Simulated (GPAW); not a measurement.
# X-ray absorption near the Si K edge of SiC, by direction of the field

Moissanite (SiC) in the hexagonal space group P6₃mc, a = 3.076 Å and c = 5.048 Å. Nearest to the absorbing atom are four C at 1.87 to 1.94 Å. The Si K edge was computed with LDA in GPAW, from dipole transitions into the empty bands. One of the 16 atoms of the repeated cell carries a full core hole. The lines are broadened by a Gaussian of 0.9 eV full width that widens to 3.5 eV at 25 eV.

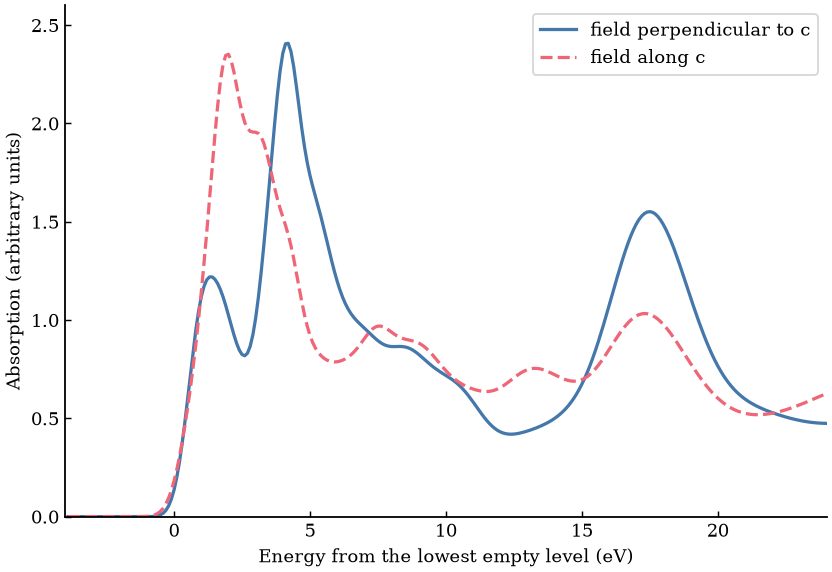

The highest maximum belongs to the field perpendicular to c, at 4.2 eV; the curve for the field along c peaks at 2.0 eV with 98 % of that height. At a K edge the field picks out the empty p states that point along it, so the difference shows how these are oriented. The curves are means over the equivalent atoms of the cell. The cell is small for a core hole: its images are 5.9 Å away. At the upper end the intensity may be too low, as the partial waves used there are incomplete.

Run times and hardware (GPAW, LDA, SiC, cutoff 430 eV), all on 4 MPI ranks of Arm Neoverse V1, shared host:

| run | atoms | k-mesh | spectrum's k-mesh | empty bands | core hole | wall time |
| --- | --- | --- | --- | --- | --- | --- |
| SCF | 4 | 9×9×5 | – | – | – | 6 s |
| core-level spectrum | 16 | 4×4×4 | 5×5×5 | 101 | FCH | 3.2 min |
